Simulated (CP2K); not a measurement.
**PN (SMILES N#P): B3LYP/6-31G(d) (spherical functions)**

What is the vertical ionisation energy of PN at B3LYP/6-31G* (spherical functions)? 

Program for the calculation: CP2K 2026.2.

7 further runs of the same task are left out: 4 that didn't finish, 3 set aside as unsound or not needed.

**What was measured.**

From NIST CCCBDB, for the gas: dipole moment 2.75 D.

The runs below are set against these values where they give the same quantity.

## (1) The system as given

PN has 2 atoms, charge 0, and is taken as a singlet. As SMILES, `N#P`. Geometry: the measured bond length.

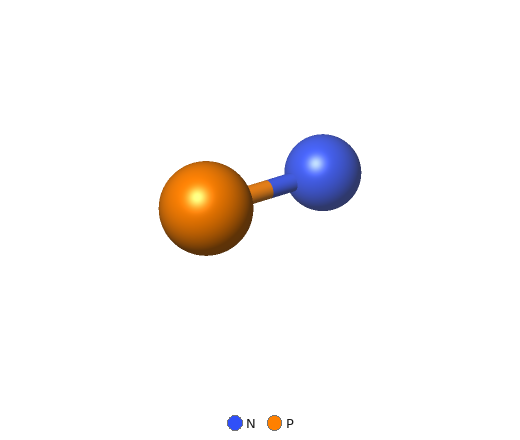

Viewed from a chosen angle; nitrogen blue, phosphorus orange.

## (2) The energy at B3LYP/6-31G(d) (spherical functions)

molecule.xyz reads:

```xyz
2

N      0.000000     0.000000     0.000000
P      0.000000     0.000000     1.490866
```

molecule.inp reads:

```
&GLOBAL
   PROJECT_NAME molecule
   RUN_TYPE ENERGY
   PRINT_LEVEL MEDIUM
&END GLOBAL
&FORCE_EVAL
   METHOD QS
   &DFT
      BASIS_SET_FILE_NAME ./6_31gs.basis
      POTENTIAL_FILE_NAME POTENTIAL
      CHARGE 0
      MULTIPLICITY 1
      # Quickstep
      &QS
         METHOD GAPW
         EPS_DEFAULT 1.0E-10
      &END QS
      # real-space grids
      &MGRID
         CUTOFF 280
         REL_CUTOFF 50
         NGRIDS 4
      &END MGRID
      # cluster boundary conditions
      &POISSON
         PERIODIC NONE
         POISSON_SOLVER MULTIPOLE
      &END POISSON
      &SCF
         SCF_GUESS ATOMIC
         EPS_SCF 1.0E-07
         MAX_SCF 100
         ADDED_MOS 10
         &DIAGONALIZATION
            ALGORITHM STANDARD
         &END DIAGONALIZATION
         &MIXING
            METHOD DIRECT_P_MIXING
            ALPHA 0.4
         &END MIXING
      &END SCF
      # exchange and correlation
      &XC
         &XC_FUNCTIONAL
            &HYB_GGA_XC_B3LYP
            &END HYB_GGA_XC_B3LYP
         &END XC_FUNCTIONAL
         # exact exchange
         &HF
            FRACTION 0.2
            &SCREENING
               EPS_SCHWARZ 1.0E-10
               SCREEN_ON_INITIAL_P F
            &END SCREENING
            &INTERACTION_POTENTIAL
               POTENTIAL_TYPE COULOMB
            &END INTERACTION_POTENTIAL
            &MEMORY
               MAX_MEMORY 1050
            &END MEMORY
         &END HF
      &END XC
      &PRINT
         &MOMENTS
            PERIODIC F
            REFERENCE COM
            MAX_MOMENT 1
         &END MOMENTS
         &MO ON
            ENERGIES T
            OCCUPATION_NUMBERS T
            NDIGITS 6
            &EACH
               QS_SCF 0
            &END EACH
            ADD_LAST NUMERIC
         &END MO
         &LOWDIN ON
         &END LOWDIN
         &HIRSHFELD OFF
         &END HIRSHFELD
      &END PRINT
   &END DFT
   # atoms, cell and kinds
   &SUBSYS
      # vacuum box
      &CELL
         ABC [angstrom] 7 7 8.5
         PERIODIC NONE
      &END CELL
      &TOPOLOGY
         COORD_FILE_NAME molecule.xyz
         COORD_FILE_FORMAT XYZ
         &CENTER_COORDINATES
         &END CENTER_COORDINATES
      &END TOPOLOGY
      &KIND N
         BASIS_SET 6-31Gs
         POTENTIAL ALL
         LEBEDEV_GRID 194
         RADIAL_GRID 100
      &END KIND
      &KIND P
         BASIS_SET 6-31Gs
         POTENTIAL ALL
         LEBEDEV_GRID 194
         RADIAL_GRID 100
      &END KIND
   &END SUBSYS
&END FORCE_EVAL
```

Launch:

```bash
$ OMP_NUM_THREADS=1 cp2k.psmp molecule.inp > molecule.out
```

The program printed:

```text
CP2K| version string:                                       CP2K version 2026.2
[...]
 GLOBAL| Method name                                                        CP2K
[...]
 GLOBAL| Run type                                                         ENERGY
[...]
 DFT| Spin restricted Kohn-Sham (RKS) calculation                            RKS
 DFT| Multiplicity                                                             1
[...]
 DFT| Charge                                                                   0
[...]
 FUNCTIONAL| HYB_GGA_XC_B3LYP:
[...]
 QS| Method:                                                                GAPW
[...]
 QS| Density cutoff [a.u.]:                                                140.0
[...]
 QS| Relative density cutoff [a.u.]:                                        25.0
[...]
                             - Atoms:                                          2
[...]
                             - Spherical basis functions:                     32
[...]
 Number of electrons:                                                         22
[...]
     1 P_Mix/Diag. 0.40E+00    1.6     0.48201219      -396.1833537021 -3.96E+02
[...]
    18 DIIS/Diag.  0.13E-06    0.6     0.00000006      -396.0576719611 -3.92E-12
  *** SCF run converged in    18 steps ***
[...]
  Overlap energy of the core charge distribution:               0.00000202141937
  Self energy of the core charge distribution:               -195.40731662486505
  Core Hamiltonian energy:                                   -201.36461387660577
  Hartree energy:                                              34.88949309235736
  Exchange-correlation energy:                                 -7.27340077376506
  Hartree-Fock Exchange energy:                                -5.82556259757632
[...]
                     Mulliken Population Analysis
 #  Atom  Element  Kind  Atomic population                           Net charge
       1     N        1          7.314082                             -0.314082
       2     P        2         14.685918                              0.314082
 # Total charge                             22.000000                 -0.000000
[...]
  Dipole moment [Debye]
    X=  0.2662056E-10 Y=  0.2664379E-10 Z=  0.2450376E+01  Total=      2.4503762
 ENERGY| Total FORCE_EVAL ( QS ) energy [hartree]           -396.057671961061260
[...]
```

It took 13 s on 1 thread of Arm Neoverse V1, shared host; peak memory 0.33 GiB.

## (3) The doublet cation

qs.inp reads:

```
&force_eval
  method QS
  &dft
    basis_set_file_name ./6_31gs.basis
    potential_file_name POTENTIAL
    charge 1
    multiplicity 2
    unrestricted_kohn_sham T
    &qs
      method GAPW
      eps_default 1.0E-10
    &end qs
    &mgrid
      cutoff 280
      rel_cutoff 50
      ngrids 4
    &end mgrid
    &poisson
      periodic NONE
      poisson_solver MULTIPOLE
    &end poisson
    &scf
      scf_guess ATOMIC
      eps_scf 1.0E-06
      max_scf 50
      &ot
        minimizer DIIS
        preconditioner FULL_ALL
      &end ot
      &outer_scf
        eps_scf 1.0E-06
        max_scf 8
      &end outer_scf
    &end scf
    &xc
      &xc_functional
        &hyb_gga_xc_b3lyp
        &end hyb_gga_xc_b3lyp
      &end xc_functional
      &hf
        fraction 0.2
        &screening
          eps_schwarz 1.0E-10
        &end screening
        &memory
          max_memory 1050
        &end memory
      &end hf
    &end xc
    &print
      &moments
        periodic F
        reference COM
        max_moment 1
      &end moments
      &mo_cubes
        nlumo 5
        nhomo -1
        write_cube F
      &end mo_cubes
      &lowdin ON
      &end lowdin
      &hirshfeld OFF
      &end hirshfeld
    &end print
  &end dft
  &subsys
    &cell
      abc 7 7 8.5
      periodic NONE
    &end cell
    &coord
      UNIT bohr
      N      0.0000000     0.0000000     0.0000000
      P      0.0000000     0.0000000     2.8173284
    &end coord
    &topology
      &center_coordinates
      &end center_coordinates
    &end topology
    &kind N
      basis_set 6-31Gs
      potential ALL
      lebedev_grid 194
      radial_grid 100
    &end kind
    &kind P
      basis_set 6-31Gs
      potential ALL
      lebedev_grid 194
      radial_grid 100
    &end kind
  &end subsys
&end force_eval

&global
  project qs
  run_type ENERGY
  print_level MEDIUM
&end global
```

Launch:

```bash
$ OMP_NUM_THREADS=1 cp2k.psmp -i qs.inp > qs.out 2>&1
```

The program printed:

```text
CP2K| version string:                                       CP2K version 2026.2
[...]
 GLOBAL| Method name                                                        CP2K
[...]
 GLOBAL| Run type                                                         ENERGY
[...]
 DFT| Spin unrestricted (spin-polarized) Kohn-Sham calculation               UKS
 DFT| Multiplicity                                                             2
[...]
 DFT| Charge                                                                   1
[...]
 FUNCTIONAL| HYB_GGA_XC_B3LYP:
[...]
 QS| Method:                                                                GAPW
[...]
 QS| Density cutoff [a.u.]:                                                140.0
[...]
 QS| Relative density cutoff [a.u.]:                                        25.0
[...]
                             - Atoms:                                          2
[...]
                             - Spherical basis functions:                     32
[...]
 Number of electrons:                                                         11
[...]
     1 OT DIIS     0.15E+00    2.1     0.67745877      -343.9989941209 -3.44E+02
[...]
    36 OT DIIS     0.15E+00    1.1     0.00000089      -395.6250970127 -9.74E-10
  *** SCF run converged in    36 steps ***
[...]
  Overlap energy of the core charge distribution:               0.00000202142029
  Self energy of the core charge distribution:               -195.40731662486505
  Core Hamiltonian energy:                                   -201.66907353963185
  Hartree energy:                                              35.37673954207464
  Exchange-correlation energy:                                 -7.01631041827510
  Hartree-Fock Exchange energy:                                -5.76434575487297
[...]
                     Mulliken Population Analysis
 #  Atom  Element  Kind  Atomic population (alpha,beta) Net charge  Spin moment
       1     N        1         3.977321     3.020695     0.001984     0.956626
       2     P        2         7.022679     6.979305     0.998016     0.043374
 # Total charge and spin       11.000000    10.000000     1.000000     1.000000
[...]
  Dipole moment [Debye]
    X=  0.1320242E-03 Y=  0.1943116E-03 Z=  0.1877778E+01  Total=      1.8777777
[...]
 HOMO - LUMO gap [eV] :    2.924539
 ENERGY| Total FORCE_EVAL ( QS ) energy [hartree]           -395.625097012697950
[...]
```

Run time: 1.7 min. Hardware: 1 thread of Arm Neoverse V1, shared host; peak memory 0.38 GiB.

## (4) What came out

At B3LYP/6-31G* (spherical functions):

| quantity | value |
| --- | --- |
| singlet PN: total energy | -396.05767 Eh |
| singlet PN: dipole moment | 2.45 D |
| singlet PN: HOMO energy | -8.77 eV |
| singlet PN: LUMO energy | -2.18 eV |
| singlet PN: HOMO–LUMO gap | 6.59 eV |
| doublet cation: total energy | -395.62510 Eh |
| doublet cation: HOMO energy (highest over α and β) | -17.66 eV |
| doublet cation: LUMO energy (lowest over α and β) | -14.73 eV |
| doublet cation: ⟨S²⟩ | 0.783 |
| vertical ionisation energy (to the doublet cation) | 11.771 eV |

What this shows: Removing an electron at fixed nuclei costs 11.77 eV (1136 kJ/mol). −ε(HOMO) before ionisation, 8.77 eV, is 3.00 eV below this ionisation energy. At B3LYP/6-31G*: Experiment gives 2.75 D for the dipole moment (NIST CCCBDB), so the computed value is 0.30 D (11 %) too low.
